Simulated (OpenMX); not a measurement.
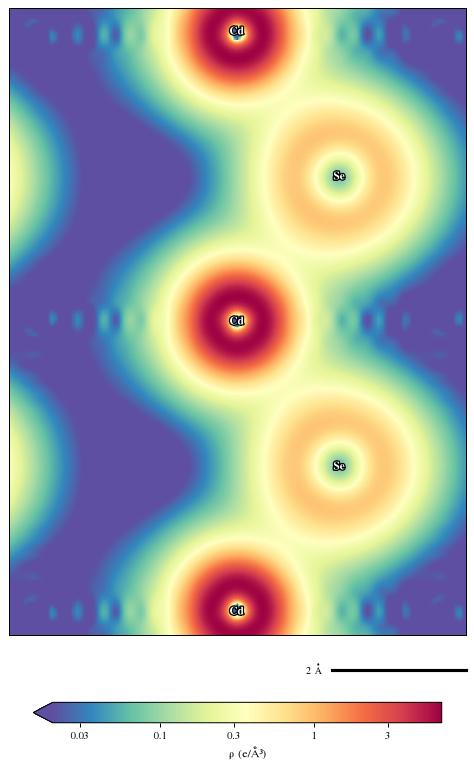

Figure 1: CdSe. Valence pseudo-density on the (101) plane of the conventional cell.

Space group F-43m; a structure from a database of computed crystals, not necessarily the ambient phase; computed pressure about −3 GPa in this cell.

These are results of OpenMX, OpenMX Kohn-Sham DFT of a periodic cell, LDA, OpenMX 2013 LDA set, not measurements.

The density is the valence pseudo-density of a pseudopotential calculation; it isn't the true density close to the nuclei.

Q: Interpret the plot.

A: The section cuts through Cd and Se sites.
Cd–Se (2.66 Å): ρ at the midpoint is about 0.34 e/Å³.
The density dies away to nearly zero in the voids.

Q: Does the calculation make it a metal, or give it a gap?

A: It is gapped, with a Kohn–Sham gap of 0.37 eV on the k-point mesh, an upper bound to the gap of this method.

Timing: the OpenMX run behind this (8 atoms in its input) needed 2.7 min on one thread of Arm Neoverse V1. The host was shared, so the time is rough.
